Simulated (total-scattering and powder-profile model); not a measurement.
# Peak widths in the powder pattern of CaTi₂O₅: size and strain

CaTi₂O₅, orthorhombic, space group Pmmn (No. 59); a = 3.617 Å, b = 11.610 Å and c = 4.898 Å (computed by DFT). The lines were simulated for X-rays of 0.4138 Å with everything equal but the crystallites: large ones, ones of 50 nm and 12 nm, and ones with a microstrain of 0.2 %. The left panel shows the shape that the simulation gives one line, without its neighbours; the right one shows the widths of all lines.

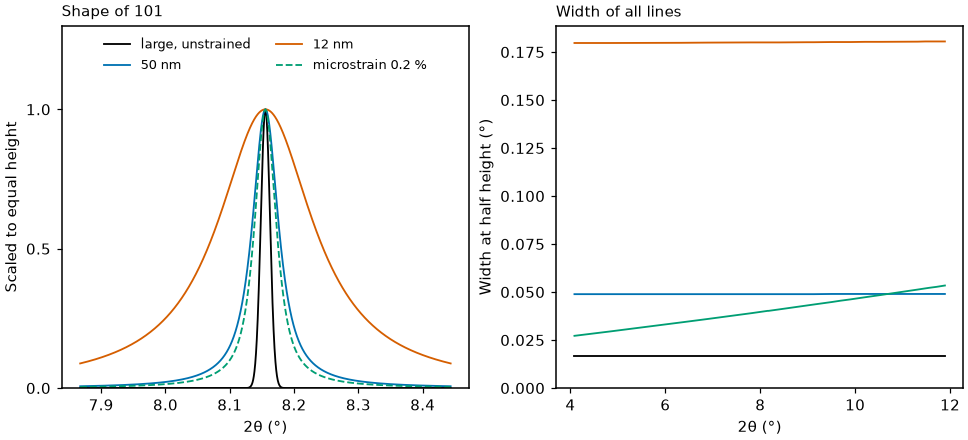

(101) at 8.2° is 0.017° wide for large, unstrained crystallites, which is the instrument's share, and 0.180° for crystallites of 12 nm. Scherrer's formula D = 0.9λ/(β cos θ), with the difference of 0.163° as β, gives 13.1 nm against the 12 nm put in; the two widths don't simply add, since the instrument's part is Gaussian and that of the size Lorentzian. Microstrain, a spread of the lattice constants, broadens lines by 4ε tan θ and so acts most at high angles, while the size broadens them by 1/cos θ, nearly evenly at low angles. That difference tells the two apart. Whether CaTi₂O₅ takes this structure at room conditions isn't tested here.
